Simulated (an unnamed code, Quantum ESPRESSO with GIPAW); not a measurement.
# Solid-state NMR of BaO by GIPAW

Wanted: NMR shieldings and quadrupolar couplings for each site of BaO.

Method: DFT, PBEsol, plane-wave PAW (pslibrary 1.0.0 recipes), scalar-relativistic, GIPAW; a patched development version of the program, in Quantum ESPRESSO with GIPAW 8.0dev (patched build).

## (1) Set-up

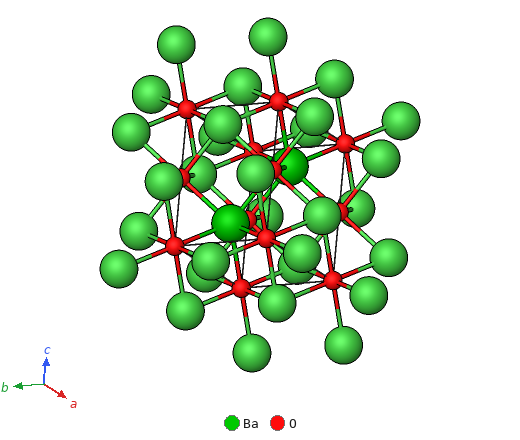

The cell as given, from a free direction (barium green, oxygen red). Some periodic images of atoms are drawn too.

The cell is a computed entry of the Materials Project; it need not be the form that is stable at ambient conditions.

## (2) Ground state

First the ground state. The response equations take the occupied wavefunctions as exact, so conv_thr is set much tighter than for an energy. No empty states are asked for: the response is solved without them. The mesh has a spacing of 0.38 Å⁻¹ at most. The PAW files were made with ld1.x from the pslibrary 1.0.0 recipes, with GIPAW reconstruction switched on.

Contents of scf.in:

```
&control
  calculation = 'scf'
  prefix = 'x'
  outdir = './tmp/'
  pseudo_dir = './'
/
&system
  ibrav = 0
  nat = 4
  ntyp = 2
  ecutwfc = 55
  ecutrho = 330
  nbnd = 16
/
&electrons
  conv_thr = 1.0d-10
  mixing_beta = 0.7
  electron_maxstep = 100
/
ATOMIC_SPECIES
  Ba 137.327 Ba.pbesol-spn-kjpaw_psl.1.0.0-gipaw.UPF
  O 15.999 O.pbesol-n-kjpaw_psl.1.0.0-gipaw.UPF
CELL_PARAMETERS angstrom
  3.81863346 0.00000000 0.00000000
  -1.90931673 3.30703359 0.00000000
  0.00000000 0.00000000 6.65419919
ATOMIC_POSITIONS crystal
  Ba 0.66666667 0.33333333 0.75000000
  Ba 0.33333333 0.66666667 0.25000000
  O 0.00000000 0.00000000 0.00000000
  O 0.00000000 0.00000000 0.50000000
K_POINTS automatic
  5 5 3 0 0 0
```

On the command line:

```sh
$ mpirun -np 2 pw.x -nk 2 -in scf.in > scf.out
```

Output:

```text
[...]
as large as its charge; the limit is 4.5
     Functions over the limit replaced by smooth ones with the moment of the charge, as mend_augmentation asks: 4
     This moves results (see INPUT_PW). Waves and levels in the save fit builds from 8.0dev_s219 on
     using ibrav=0 with symmetry is DISCOURAGED, use correct ibrav instead

     bravais-lattice index     =            0
     lattice parameter (alat)  =       7.2162  a.u.
     unit-cell volume          =     567.0730 (a.u.)^3
     number of atoms/cell      =            4
     number of atomic types    =            2
     number of electrons       =        32.00
     number of Kohn-Sham states=           16
     kinetic-energy cutoff     =      55.0000  Ry
     charge density cutoff     =     330.0000  Ry
     scf convergence threshold =      1.0E-10
     mixing beta               =       0.7000
     number of iterations used =            8  plain     mixing
     Exchange-correlation= SLA-PW-PSX-PSC
                           (   1   4  10   8   0   0   0)
[...]
Ba               10.00   137.32700     Ba( 1.00)
     O                 6.00    15.99900     O ( 1.00)

     24 Sym. Ops., with inversion, found (12 have fractional translation)
[...]
number of k points=    10
[...]
Dense  grid:    57289 G-vectors     FFT dimensions: (  45,  45,  80)

     Smooth grid:    31175 G-vectors     FFT dimensions: (  36,  36,  60)

     Check: negative core charge=   -0.000002

     Initial potential from superposition of free atoms

     starting charge      31.9687, renormalised to      32.0000
     Starting wfcs are   18 randomized atomic wfcs

     Self-consistent Calculation

     iteration #  1     ecut=    55.00 Ry     beta= 0.70
     Davidson diagonalization with overlap
     ethr =  1.00E-02,  avg # of iterations =  1.0

     total energy              =    -940.58523805 Ry
     estimated scf accuracy    <       2.29477025 Ry

     iteration #  2     ecut=    55.00 Ry     beta= 0.70
     Davidson diagonalization with overlap
     ethr =  7.17E-03,  avg # of iterations =  6.7

     total energy              =    -940.99604177 Ry
     estimated scf accuracy    <       9.78367192 Ry

     iteration #  3     ecut=    55.00 Ry     beta= 0.70
     Davidson diagonalization with overlap
     ethr =  7.17E-03,  avg # of iterations =  5.7

     total energy              =    -941.86386490 Ry
     estimated scf accuracy    <       0.48513982 Ry

[...]
total energy              =    -942.23839251 Ry
[...]
iteration # 24     ecut=    55.00 Ry     beta= 0.70
     Davidson diagonalization with overlap
     ethr =  7.30E-12,  avg # of iterations =  2.3

     total energy              =    -942.23839251 Ry
     estimated scf accuracy    <          1.6E-09 Ry

     iteration # 25     ecut=    55.00 Ry     beta= 0.70
     Davidson diagonalization with overlap
     ethr =  4.98E-12,  avg # of iterations =  5.4

     End of self-consistent calculation
     [one-electron energies left out]

!    total energy              =    -942.23839251 Ry
     total all-electron energy =    -32830.261702 Ry
     estimated scf accuracy    <          6.3E-11 Ry

     The total energy is the sum of the following terms:
     one-electron contribution =     -16.12161311 Ry
     hartree contribution      =      29.14041327 Ry
     xc contribution           =     -55.28315950 Ry
     ewald contribution        =    -144.41651226 Ry
     one-center paw contrib.   =    -755.55752092 Ry

     convergence has been achieved in  25 iterations
[...]
JOB DONE.
```

Hardware: 2 MPI ranks of Arm Neoverse V2, shared host.

It converged in 25 cycles to an estimated accuracy of 6e-11 Ry, on 10 irreducible k-points.

## (3) Magnetic response

A uniform field breaks periodicity, so gipaw.x applies it as a wave of small q and takes the limit. It solves for the first-order states, builds the induced current and gets the field at each nucleus by Biot–Savart; the PAW spheres add what the smooth waves miss near the nuclei. pawproj makes the reconstruction use the PAW data sets' own projectors.

Contents of nmr.in:

```
&inputgipaw
  job = 'nmr'
  prefix = 'x'
  tmp_dir = './tmp/'
  restart_mode = 'from_scratch'
  verbosity = 'low'
  q_gipaw = 0.01
  spline_ps = .true.
  conv_threshold = 1.0d-14
  use_nmr_macroscopic_shape = .false.
  pawproj(1) = .true.
  pawproj(2) = .true.
/
```

On the command line:

```sh
$ mpirun -np 2 gipaw.x -in nmr.in > nmr.out
```

Output:

```text
[banner, memory and clock lines left out]
[a note of our patched build left out]

     Parallelizing q-star over 1 images

     IMPORTANT: XC functional enforced from input :
     Exchange-correlation= PBESOL
                           (   1   4  10   8   0   0   0)
     Any further DFT definition will be discarded
     Please, verify this is what you really want

     In Ba.pbesol-spn-kjpaw_psl.1.0.0-gipaw.UPF the largest augmentation function (projectors 4 and 5, L = 2) is 20.3 times
     as large as its charge; the limit is 4.5
     Functions over the limit replaced by smooth ones with the moment of the charge, as in the saved run: 4

     Check: negative core charge=   -0.000002
[...]
projs nearly linearly dependent: l=0  n1,n2= 1, 2  s=  0.99040722
[...]
WARNING: some symmetry operations do not permute x, y and z, so the susceptibility and the shape term are
     wrong: all shieldings move alike (in wurtzite BN nosym gave 13 and 6 ppm more at 3 and 6 points an axis).
     Run pw.x with nosym, and raise the mesh until the susceptibility stays

     alpha_pv=     51.8777 eV

     spline_ps is .false., expect some extrapolation errors

     q-space interpolation up to    66.00 Rydberg

     GIPAW job: nmr
     NMR macroscopic correction: no
[...]
Computing the magnetic susceptibility     isolve=0    ethr=  0.1000E-13
     Starting from scratch
     k-point #    1 of    10      pool #  1
[...]
End of magnetic susceptibility calculation

     f-sum rule (1st term):
           -36.6612         -0.0000         -0.0000
            -0.0000        -36.6612         -0.0000
            -0.0000         -0.0000        -36.6851

     f-sum rule (2nd term):
             0.2487         -0.0000          0.0000
            -0.0000          0.2487         -0.0000
             0.0000          0.0000          0.2586

     f-sum rule (should be   -36.4079):
           -36.4125         -0.0000         -0.0000
            -0.0000        -36.4125         -0.0000
            -0.0000         -0.0000        -36.4265

[... susceptibilities left out ...]
     Contributions to the NMR chemical shifts: -------------------------------

     Macroscopic shape contribution in ppm:                    0.00
             0.0000          0.0000          0.0000
             0.0000          0.0000          0.0000
             0.0000          0.0000          0.0000

     Core contribution in ppm:

     Atom  1  Ba  pos: (  0.500000  0.288675  1.306920)  core sigma:        6128.20
     Atom  2  Ba  pos: ( -0.000000  0.577350  0.435640)  core sigma:        6128.20
     Atom  3  O   pos: (  0.000000  0.000000  0.000000)  core sigma:         270.50
     Atom  4  O   pos: (  0.000000  0.000000  0.871280)  core sigma:         270.50

     Bare contribution in ppm:

     Atom  1  Ba  pos: (  0.500000  0.288675  1.306920)  bare sigma:          77.42
[...]
Atom  2  Ba  pos: ( -0.000000  0.577350  0.435640)  bare sigma:          77.42
[...]
Atom  3  O   pos: (  0.000000  0.000000  0.000000)  bare sigma:        -124.28
[...]
Atom  4  O   pos: (  0.000000  0.000000  0.871280)  bare sigma:        -124.28
[...]
Diamagnetic contribution in ppm:

     Atom  1  Ba  pos: (  0.500000  0.288675  1.306920)  dia sigma:         -38.40
[...]
Atom  2  Ba  pos: ( -0.000000  0.577350  0.435640)  dia sigma:         -38.40
[...]
Atom  3  O   pos: (  0.000000  0.000000  0.000000)  dia sigma:          16.89
[...]
Atom  4  O   pos: (  0.000000  0.000000  0.871280)  dia sigma:          16.89
[...]
Paramagnetic contribution in ppm:

     Atom  1  Ba  pos: (  0.500000  0.288675  1.306920)  para sigma:       -4409.56
[...]
Atom  2  Ba  pos: ( -0.000000  0.577350  0.435640)  para sigma:       -4409.56
[...]
Atom  3  O   pos: (  0.000000  0.000000  0.000000)  para sigma:        -343.11
[...]
Atom  4  O   pos: (  0.000000  0.000000  0.871280)  para sigma:        -343.11
[...]
Paramagnetic US occ-occ contribution in ppm:

     Atom  1  Ba  pos: (  0.500000  0.288675  1.306920)  para_oo sigma:          -8.47
[...]
Atom  2  Ba  pos: ( -0.000000  0.577350  0.435640)  para_oo sigma:          -8.47
[...]
Atom  3  O   pos: (  0.000000  0.000000  0.000000)  para_oo sigma:           2.10
[...]
Atom  4  O   pos: (  0.000000  0.000000  0.871280)  para_oo sigma:           2.10
[...]
Paramagnetic US L_R Q_R contribution in ppm:

     Atom  1  Ba  pos: (  0.500000  0.288675  1.306920)  para_lq sigma:        2453.14
[...]
Atom  2  Ba  pos: ( -0.000000  0.577350  0.435640)  para_lq sigma:        2453.14
[...]
Atom  3  O   pos: (  0.000000  0.000000  0.000000)  para_lq sigma:        -223.30
[...]
Atom  4  O   pos: (  0.000000  0.000000  0.871280)  para_lq sigma:        -223.30
[...]
Total NMR chemical shifts in ppm: ---------------------------------------
     (adopting the Simpson convention for anisotropy and asymmetry)-----------

     Atom  1  Ba  pos: (  0.500000  0.288675  1.306920)  Total sigma:        4202.34
          4375.6152         -0.0000          0.0000
            -0.0000       4375.6152         -0.0000
             0.0000         -0.0000       3855.8033

     Ba      1    anisotropy:   -519.81    eta:    0.0000
[...]
Atom  2  Ba  pos: ( -0.000000  0.577350  0.435640)  Total sigma:        4202.34
[... its tensor is left out ...]
     Atom  3  O   pos: (  0.000000  0.000000  0.000000)  Total sigma:        -401.20
          -391.2654         -0.0000          0.0000
            -0.0000       -391.2654         -0.0000
             0.0000         -0.0000       -421.0644

     O       3    anisotropy:    -29.80    eta:    0.0000
[...]
Atom  4  O   pos: (  0.000000  0.000000  0.871280)  Total sigma:        -401.20
[... its tensor is left out ...]
```

The f-sum rule is met to 0.019 of 36.4 (0.05 %). Converged shieldings require that this miss be small, but a small miss does not prove them. gipaw.x warns that with these symmetry operations the susceptibility and the shape term are unreliable; the other terms are not touched. This build smooths some augmentation functions of the files as it reads them, which, it says, moves results; by how much was not measured here.

From the symmetric part of each tensor, with principal values σ11 ≤ σ22 ≤ σ33: σ_iso is their mean, the span is σ33 − σ11 and the skew 3(σ_iso − σ22)/span. (gipaw.x prints an anisotropy in another convention.)

```tsv
site	atom no.	atoms in cell	σ_iso (ppm)	span (ppm)	skew
Ba	1	2	4202	520	-1.00
O	3	2	-401.2	29.8	-1.00
```

The macroscopic shape term is switched off. For a spherical sample the valence susceptibility of this run would add about 7 ppm to every site, a rough estimate, since the susceptibility converges slowly and lacks part of the PAW terms, above all in hexagonal and trigonal cells. Differences within the crystal don't depend on it, but shieldings of different compounds can't be compared to better than a few ppm without it.

An axis of order three or more runs through Ba and O, so two principal values coincide and the skew is ±1. In this run the largest span among the lighter atoms is that of O (site symmetry -3m), with principal values -421.1, -391.3 and -391.3 ppm.

## (4) Quadrupolar couplings

17O and 137Ba have a quadrupole moment, which couples to the field gradient and broadens the lines. The gradient is a property of the ground-state density and needs no response; it is taken from a second code that counts the whole PAW charge. C_Q = eQV_zz/h, with Q = -0.02558 barn for 17O, 0.236 barn for 137Ba.

This step: DFT, PBEsol, plane-wave PAW, default files (PAW set soft_2), scalar-relativistic, field gradients (unnamed code), on the same atoms.

The gradients were asked for in a first single point on this cell, whose log ends:

```text
[... set-up, SCF cycles and energies left out ...]
--- PAW observables at the nuclei: V_zz in 10²¹ V/m², potentials from the cell's mean, atoms counted from 1 ---
  atom   1  Ba V_zz =   -11.496423   η = 0.0000   by run symmetry: allowed   C_q = -65.6038 MHz
  atom   2  Ba V_zz =   -11.496423   η = 0.0000   by run symmetry: allowed   C_q = -65.6038 MHz
  atom   3  O  V_zz =    -0.018701   η = 0.0000   by run symmetry: allowed   C_q = +0.0116 MHz
  atom   4  O  V_zz =    -0.018701   η = 0.0000   by run symmetry: allowed   C_q = +0.0116 MHz
[the lines on potentials at the nuclei are left out]
```

Run time: 1.4 s. Hardware: 2 threads of Arm Neoverse V2, shared host; peak memory 0.38 GiB; 2 s of CPU time.

gipaw.x (job efg) gives them too; on PAW files it lacks the augmentation charge of neighbouring atoms. V_zz in 10²¹ V/m²:

```tsv
site	unnamed code	gipaw.x	η_Q, first	η_Q, second
Ba	-11.496	-11.531	0.00	0.00
O	-0.019	-0.060	0.00	0.00
```

Among gradients over 0.05 the ratio is farthest from one on O, by 219 %; the first column is used below.

The coupling of 137Ba on Ba (spin 3/2, C_Q -65.60 MHz) is strong: ν_Q = 3C_Q/[2I(2I−1)] reaches 73 % of the Zeeman splitting at 9.4 T. Second-order theory fails there; such lines are recorded static at high field, or by NQR.

## (5) Sites, surroundings and shifts

Covalently bonded atoms count as neighbours within 1.18 times the sum of their radii. Otherwise a cation's neighbours lie within 1.2 times its shortest bond (1.3 for large cations, each anion's radius taken off where they differ), and an anion's are the cations that count it.

```tsv
site	atom no.	atoms in cell	surroundings	bonds (Å)	σ_iso (ppm)	C_Q (MHz)	η_Q
Ba	1	2	BaO6	2.762	4202	-65.6	0.00
O	3	2	bound to Ba6	2.762	-401.2	0.01	0.00
```

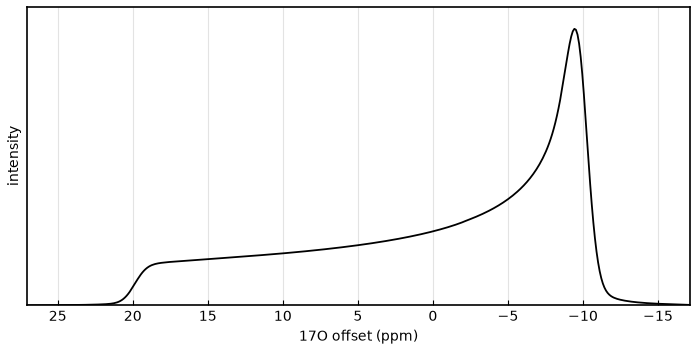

Simulated spectrum: 17O static powder, 23.5 T (135.7 MHz), central transition to second order, lines broadened by 1.5 ppm; the axis counts ppm from the isotropic position of O, as −Δσ; rigid lattice, with dipolar and J couplings and satellite transitions left out. Most prominent maxima (ppm: height): -9.4: 1.00.

## (6) Cost against result

Each row names what was changed: another functional shows how far the paramagnetic term hangs on the exchange-correlation form; the other centring of the mesh tests the sampling; another cell volume at fixed fractional coordinates shows the pull of bond length.

Changes of σ_iso (ppm) against the run above (PBEsol, cutoffs 55 and 330 Ry, mesh 5×5×3).

```tsv
run	f-sum miss	Ba	O
Wu-Cohen	0.018	+7.8	-3.0
mesh shifted	0.015	+22.5	+8.0
BLYP	0.012	+110.0	+35.1
volume × 0.960	0.019	-95.8	+5.2
```

The largest move is +110.0 ppm, on Ba, from BLYP.

## (7) Results

```yaml
17o_shielding_without_shape_term: -401.2 ppm
17o_size_of_c_q: 0.01 MHz
137ba_shielding_without_shape_term: 4202 ppm
137ba_size_of_c_q: 65.60 MHz
```

What this shows: 17O has one site (bound to Ba6), with isotropic shielding -401.2 ppm (shape term left out) and C_Q 0.01 MHz. A shift needs a reference, δ = σ_ref − σ, fixed on measured compounds; for 17O of this kind at this level too few were at hand, or they scattered too widely about a line, so none is given. A finer mesh and a higher cutoff were not carried through on these files; the other centring of the mesh moves shieldings by 22.5 ppm at most, a guide to the sampling error. The largest change with the functional is 110.0 ppm in absolute shielding; part of that drops out once each functional has its own reference line. Spin-orbit coupling is missing, which matters for Ba; it can also move field gradients at such atoms, by some per cent and up to a factor of two. The scalar-relativistic files are used with non-relativistic response operators, which weighs most on the heavy atoms' own shieldings. This build of gipaw.x prints that it is not audited and that its numbers are no references by themselves. It also reports spline_ps as false although the input sets it; why was not traced. Without spin-orbit coupling, gradients at and beside the heavy atoms are unsure.

[Banner, clock, file and message-heading lines were taken out of the pw.x and gipaw.x logs.]

[Logs are printed without paths, hosts, clocks, repeated set-up lines and the standing remarks that a program may print on its own settings, such as how far it seeks lower states.]

[Hosts, paths, dates, database ids (printed as entryN), source tags and the programs' standing remarks are cut or masked in the printed files.]

[Where no reference line passes its bar on scatter, no shift is given, so a measured shift of this compound may stand uncompared.]
